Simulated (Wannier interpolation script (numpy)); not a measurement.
# Anomalous Hall conductivity of Fe by two programs

Fe, cubic, space group Im3̄m (No. 229); a = 2.840 Å. The same cell went through two programs with PBE and spin–orbit coupling: the unnamed code with norm-conserving potentials and a cutoff of 980 eV, Quantum ESPRESSO with norm-conserving potentials and 1048 eV. Both sets of Wannier functions (7 × 7 × 7 k-points) were summed by one script, so the plot compares the states and their Wannier functions, not the sum. Counted along the magnetisation, which points along a body diagonal of the cube, with Fermi occupations at 300 K.

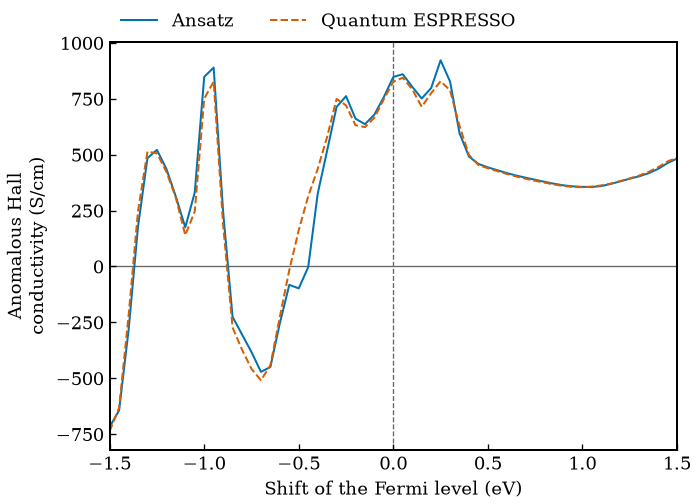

At the Fermi level the anomalous Hall conductivity is 847 with the unnamed code and 826 S/cm with Quantum ESPRESSO. Over the range shown the curves lie at most 317 S/cm apart, at −0.45 eV, or 34 % of the largest value. The sum holds the intrinsic contribution only, without scattering.

Unless a measurement is named, the values are calculated.

Measured cost of this study's runs, whether or not they are used above (PBE, spin-orbit, Fe, 1 atom), on shared hosts:

| program | run | k-mesh | cutoff | hardware | wall time |
| --- | --- | --- | --- | --- | --- |
| Wannier interpolation script | sums over meshes up to 154×154×154 | 7×7×7 | 980 eV | 4 threads of Arm Neoverse N1 | 3.5 min |
| Quantum ESPRESSO's pw.x | SCF | 10×10×10 | 1047.6 eV | 4 MPI ranks of Arm Neoverse N1 | 48 s |
| Quantum ESPRESSO's pw.x | states at fixed density | 7×7×7 | 1047.6 eV | 4 MPI ranks of Arm Neoverse N1 | 1.9 min |
| Wannier interpolation script | sums over meshes up to 154×154×154 | 7×7×7 | 1047.6 eV | 4 threads of Arm Neoverse N1 | 3.1 min |

Each time is that of one step. Some steps read the files of earlier runs, which need not all be listed here.
